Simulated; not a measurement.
# HgTe: geometry relaxation (part 1 of 2)

The run: geometry relaxation of HgTe (F-43m, 2 atoms in the cell). Method and program: DFT, PBEsol, plane waves, PAW, no spin polarisation.

The structure derives from an entry of the Crystallography Open Database. Figures and captions count atoms from 1; the log counts them from 0 in places.

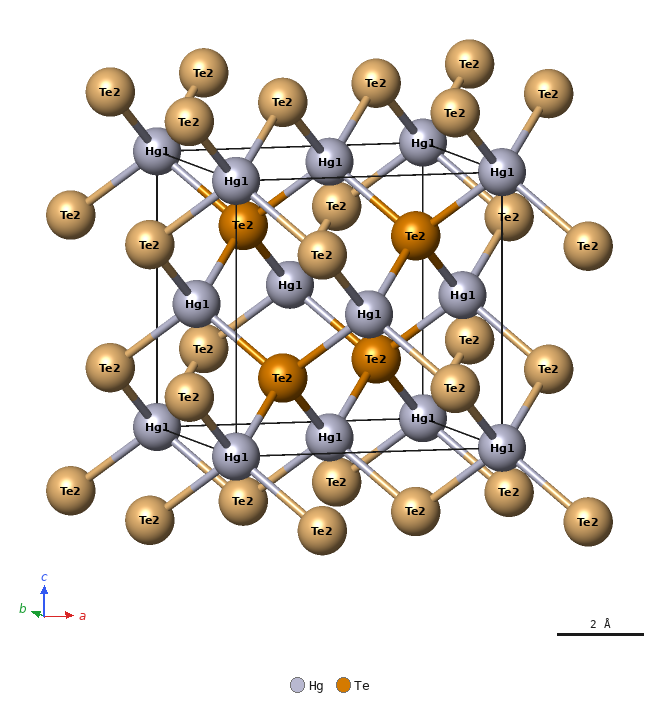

Fig. 1: The input geometry (ball-and-stick view of the cell 4 times as large as that of the calculation, set on its symmetry axes, seen slightly off an axis; neighbours outside the cell are drawn fainter; atoms are numbered from 1 in the order of the input).

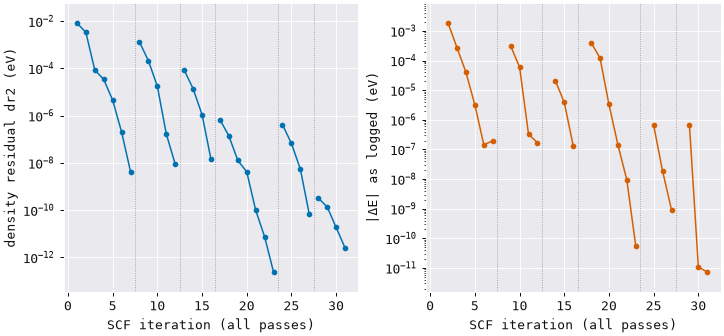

Fig. 2: Convergence of the self-consistent field: density residual dr2 and size of the energy change against the SCF iteration. The dotted lines part the SCF passes of the relaxation: geometry steps, rejected trials and re-solves on a re-selected basis. The 6 passes take 4 to 7 iterations each, 31 in all.

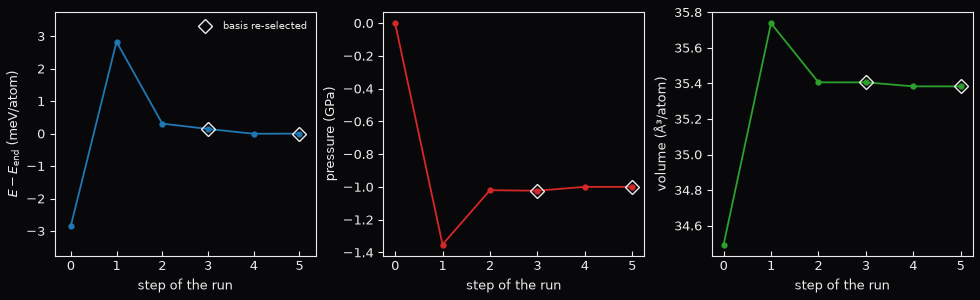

Fig. 3: Progress of the relaxation, step by step (the first geometry is step 0 here and step 1 in the log).

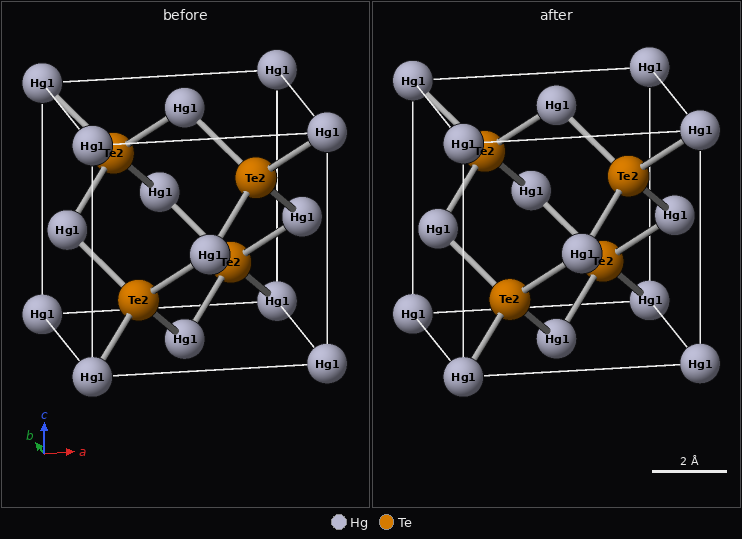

Fig. 4: Before (left) and after (right) the relaxation, at one scale (ball-and-stick view of the cell 4 times as large as that of the calculation, set on its symmetry axes, seen slightly off an axis). The atoms keep their places relative to the cell (all moves are under 0.005 Å). Cell: a = b = c 6.510 → 6.566 Å (+0.9 %). Volume +2.6 %. Among the contacts that change: Hg1–Te2 2.819 → 2.843 Å. The space group stays F-43m (No. 216). The energy rises by 2.8 meV per atom in 3 geometry steps. All forces vanish by symmetry, so only the cell relaxes. Pressure: 0.00 GPa at the start and −1.00 GPa at the end. 1 further SCF at an unchanged geometry re-selected the plane-wave basis for the new cell. The energy change given includes the shifts at the re-selections in mid-walk, which come without any move. A last SCF at the same geometry on a re-selected plane-wave basis shifts the energy by +0.0 meV per atom. (Atoms are counted from 1 in the order of the input.)

These pictures come from the run below.

The input:
```yaml
crystal:
  lattice:
    - [0.0, 3.2552270069, 3.2552270069]
    - [3.2552270069, 0.0, 3.2552270069]
    - [3.2552270069, 3.2552270069, 0.0]
  atoms:
    - { symbol: Hg, position: [0.0, 0.0, 0.0] }
    - { symbol: Te, position: [0.75, 0.75, 0.75] }
kpoints:
  mp_grid: { grid: [18, 18, 18] }
hamiltonian:
  xc: pbesol
scf:
  occupations: { method: fermi_dirac, width: 0.15 }
output:
  forces: true
  eigenvalues: true
  stress: true
relax:
  adjacent_minimum: "off"
  f_tol: 0.001
  max_steps: 60
  cell: { stress_tol: 0.02, p_target: -1.0 }
accuracy: low
```

Launched with:
```bash
dft run input.yaml --threads 1 --pin off --max-ram 3072MiB --backend cpu --events-out ev --progress --plain --runs-dir out
```

The program's output:
```
The last accepted step is kept in [file] (removed where the run ends without a failure and the disk answers)
band count auto-derived: 23 (N_el = 36.0; filled up to band 18; 22 by the electrons, moments and atoms)
Engine: dft, x86_64-unknown-linux-gnu
Pseudopotentials: kind: paw
Pseudopotential: Hg, paw, valence charge 20, recommended cutoff 420 eV (normal), Hg.paw
Pseudopotential: Te, paw, valence charge 16, recommended cutoff 420 eV (normal), Te.paw
Functional definition: PBEsol
  exchange = pbesol_x
  correlation = pbesol_c
Crystal: 2 atoms, lattice volume = 68.988 Å³
Basis set: ecut = 420 eV, 1363 PW (Γ), exchange–correlation on 64×64×64 points (8 copies of the dense FFT grid, shifted against one another)
Bands: 23, of which v1, the nominal top of the filled ones, is band 18 counted from 1 (17 counted from 0)
Symmetry: 24 space group operations
Space group: F-43m (ITA 216), of the structure as read, at distance tolerance 4.1e-5 Å
k-points: 195 of 5832 (time reversal used)
Non-local potential: Hg, projectors of the file, l = 0: 3, l = 1: 2, l = 2: 2, l = 3: 1
Non-local potential: Te, projectors of the file, l = 0: 2, l = 1: 2, l = 2: 2, l = 3: 2
PAW form: soft (Blöchl's): semilocal exchange-correlation on the pseudo side does not see the compensation charge
PAW frozen core: Hg, regenerated for the run's functional, and the local potential with it (the file was generated under x = pbe(κ = 0.804, μ = 0.2195149727645171), c = pbe(β = 0.06672455060314922))
PAW frozen core: Te, regenerated for the run's functional, and the local potential with it (the file was generated under x = pbe(κ = 0.804, μ = 0.2195149727645171), c = pbe(β = 0.06672455060314922))
PAW one-centre angular grid: Hg, 590 points (default); XC on 64 Gauss nodes
PAW one-centre angular grid: Te, 590 points (default); XC on 64 Gauss nodes
Initial density: superposition of atomic densities (neutral atoms: chi_scale 0, normalization atom), corrected by the library's trained network
Initial wavefunctions: pseudopotential atomic-orbital guess
Functional: x = pbesol(κ = 0.804, μ = 0.12345679012345678), c = pbesol(β = 0.046)
SCF iter   1: F=—  HF=-20569.819914 eV  |F-HF|=—  |Δ(HF+E_count)|=         —  Δρ=2.75e-3  dr2=8.33e-3  ethr=1.77e-3  ⟨swp⟩=5.9  Hψ=21000  notcnv=0
preconditioner: auto → none  [metal: Δε(μ)=0.141 eV  Ē_g=11.138 eV  σ=0.150 eV  W_gap=0.23  n_scr=14 (ndim 8)  ℏωp=19.0 eV  f_vac=0.187  D(μ)=0.08/eV (n_scr^D=0)  sad-step TF]
SCF iter   2: F=—  HF=-20569.818073 eV  |F-HF|=—  |Δ(HF+E_count)|=   1.84e-3  Δρ=1.59e-3  dr2=3.42e-3  ethr=2.31e-5  ⟨swp⟩=2.0  Hψ=7307  notcnv=0
SCF iter   3: F=—  HF=-20569.817802 eV  |F-HF|=—  |Δ(HF+E_count)|=   2.71e-4  Δρ=3.19e-4  dr2=8.57e-5  ethr=9.49e-6  ⟨swp⟩=2.0  Hψ=6245  notcnv=0
SCF iter   4: F=—  HF=-20569.817842 eV  |F-HF|=—  |Δ(HF+E_count)|=   4.03e-5  Δρ=1.75e-4  dr2=3.45e-5  ethr=2.38e-7  ⟨swp⟩=2.0  Hψ=6285  notcnv=0
SCF iter   5: F=—  HF=-20569.817839 eV  |F-HF|=—  |Δ(HF+E_count)|=   3.18e-6  Δρ=7.74e-5  dr2=4.51e-6  ethr=9.59e-8  ⟨swp⟩=2.0  Hψ=6067  notcnv=0
SCF iter   6: F=—  HF=-20569.817839 eV  |F-HF|=—  |Δ(HF+E_count)|=   1.44e-7  Δρ=1.60e-5  dr2=2.03e-7  ethr=1.25e-8  ⟨swp⟩=2.0  Hψ=6031  notcnv=0
SCF iter   7: F=-20569.817839 eV  HF=-20569.817839 eV  |F-HF|=4.40e-9  |Δ(HF+E_count)|=   1.96e-7  Δρ=2.46e-6  dr2=4.26e-9  ethr=2.78e-10  ⟨swp⟩=6.6  Hψ=19834  notcnv=0
SCF 1 converged in 7 iterations: F = -20569.817839 eV  dr2 = 4.26e-9
  greatest PAW one-centre occupation: 1.000 electrons in one spin orbital (limit 2), on the Hg atom at site 0 (counted from 0), in its partial waves of l = 0
relax step   1: F+E_penalty+E_count = -20569.81783909 eV  Δ(F+E_penalty+E_count) = +0.000e0 eV  max|allowed force component| = 7.517e-17 eV/Å  Δτ_max = 0.0000 Å  P = -0.001 GPa  Ω = 68.988 Å³  (7 SCF iters, dr2 threshold 1.00e-7 eV, accepted)
Crystal: 2 atoms, lattice volume = 71.476 Å³
Basis set: ecut = 420 eV, 1411 PW (Γ), exchange–correlation on 64×64×64 points (8 copies of the dense FFT grid, shifted against one another)
Initial density: handed on by an earlier stage of this run
Initial wavefunctions: those handed on with the density
iter 1 solved again at ethr=3.27e-6 eV; its pass at ethr=3.10e-3 eV (dr2=1.18e-3 eV) is discarded
SCF iter   1: F=—  HF=-20569.806856 eV  |F-HF|=—  |Δ(HF+E_count)|=         —  Δρ=1.15e-3  dr2=1.32e-3  ethr=3.27e-6  ⟨swp⟩=1.7  Hψ=26041  notcnv=0
preconditioner: auto → none  [metal: Δε(μ)=0.130 eV  Ē_g=10.994 eV  σ=0.150 eV  W_gap=0.21  n_scr=14 (ndim 8)  ℏωp=18.6 eV  f_vac=0.191  D(μ)=0.09/eV (n_scr^D=0)]
SCF iter   2: F=—  HF=-20569.806544 eV  |F-HF|=—  |Δ(HF+E_count)|=   3.12e-4  Δρ=5.24e-4  dr2=2.12e-4  ethr=3.27e-6  ⟨swp⟩=2.0  Hψ=6049  notcnv=0
SCF iter   3: F=—  HF=-20569.806484 eV  |F-HF|=—  |Δ(HF+E_count)|=   5.98e-5  Δρ=1.90e-4  dr2=1.76e-5  ethr=5.89e-7  ⟨swp⟩=2.0  Hψ=6045  notcnv=0
SCF iter   4: F=—  HF=-20569.806484 eV  |F-HF|=—  |Δ(HF+E_count)|=   3.29e-7  Δρ=1.96e-5  dr2=1.69e-7  ethr=5.56e-10  ⟨swp⟩=5.8  Hψ=24518  notcnv=0
SCF iter   5: F=-20569.806484 eV  HF=-20569.806484 eV  |F-HF|=8.62e-9  |Δ(HF+E_count)|=   1.69e-7  Δρ=3.85e-6  dr2=8.76e-9  ethr=4.71e-10  ⟨swp⟩=2.8  Hψ=15486  notcnv=0
SCF 2 converged in 5 iterations: F = -20569.806484 eV  dr2 = 8.76e-9
relax step   2: F+E_penalty+E_count = -20569.80648431 eV  Δ(F+E_penalty+E_count) = +1.135e-2 eV  max|allowed force component| = 3.701e-17 eV/Å  Δτ_max = 0.0000 Å  P = -1.351 GPa  Ω = 71.476 Å³  energy of the carried Pulay correction = -4.620e-4 eV  (5 SCF iters, dr2 threshold 2.00e-7 eV, accepted)
Crystal: 2 atoms, lattice volume = 70.812 Å³
iter 1 solved again at ethr=1.25e-7 eV; its pass at ethr=3.10e-3 eV (dr2=4.51e-5 eV) is discarded
SCF iter   1: F=—  HF=-20569.811554 eV  |F-HF|=—  |Δ(HF+E_count)|=         —  Δρ=2.97e-4  dr2=8.60e-5  ethr=1.25e-7  ⟨swp⟩=3.0  Hψ=25280  notcnv=0
eigensolver tolerance schedule calibrated: the retry pair's looser diagonalisation under-reported the residual by θ = 0.48 (0.11/decade); ethr = c·dr2/N_el runs at the constant in force after the calibration composes with the one it found (an armed cap, an earlier calibration), c = 8.5e-2
preconditioner: auto → none  [metal: Δε(μ)=0.133 eV  Ē_g=11.012 eV  σ=0.150 eV  W_gap=0.22  n_scr=14 (ndim 8)  ℏωp=18.7 eV  f_vac=0.187  D(μ)=0.09/eV (n_scr^D=0)]
SCF iter   2: F=—  HF=-20569.811533 eV  |F-HF|=—  |Δ(HF+E_count)|=   2.11e-5  Δρ=1.34e-4  dr2=1.38e-5  ethr=1.25e-7  ⟨swp⟩=2.0  Hψ=7805  notcnv=0
SCF iter   3: F=—  HF=-20569.811529 eV  |F-HF|=—  |Δ(HF+E_count)|=   3.87e-6  Δρ=4.81e-5  dr2=1.11e-6  ethr=3.26e-8  ⟨swp⟩=2.0  Hψ=6048  notcnv=0
SCF iter   4: F=-20569.811529 eV  HF=-20569.811529 eV  |F-HF|=5.14e-9  |Δ(HF+E_count)|=   1.33e-7  Δρ=5.56e-6  dr2=1.42e-8  ethr=4.74e-10  ⟨swp⟩=6.8  Hψ=19886  notcnv=0
SCF 3 converged in 4 iterations: F = -20569.811529 eV  dr2 = 1.42e-8
relax step   3: F+E_penalty+E_count = -20569.81152934 eV  Δ(F+E_penalty+E_count) = -5.045e-3 eV  max|allowed force component| = 3.759e-17 eV/Å  Δτ_max = 0.0000 Å  P = -1.020 GPa  Ω = 70.812 Å³  energy of the carried Pulay correction = -3.402e-4 eV  (4 SCF iters, dr2 threshold 2.00e-7 eV, accepted)
Initial wavefunctions: pseudopotential atomic-orbital guess (no wavefunctions were taken with the density)
iter 1 solved again at ethr=9.24e-8 eV; its pass at ethr=3.10e-3 eV (dr2=3.33e-5 eV) is discarded
```

Cost: the run behind this (2 atoms in its input) took 4.3 min of wall time on one thread of Intel Xeon Platinum 8259CL (Skylake/Cascade Lake), with a peak memory of 0.65 GiB. The host was shared, and the program was a development build.
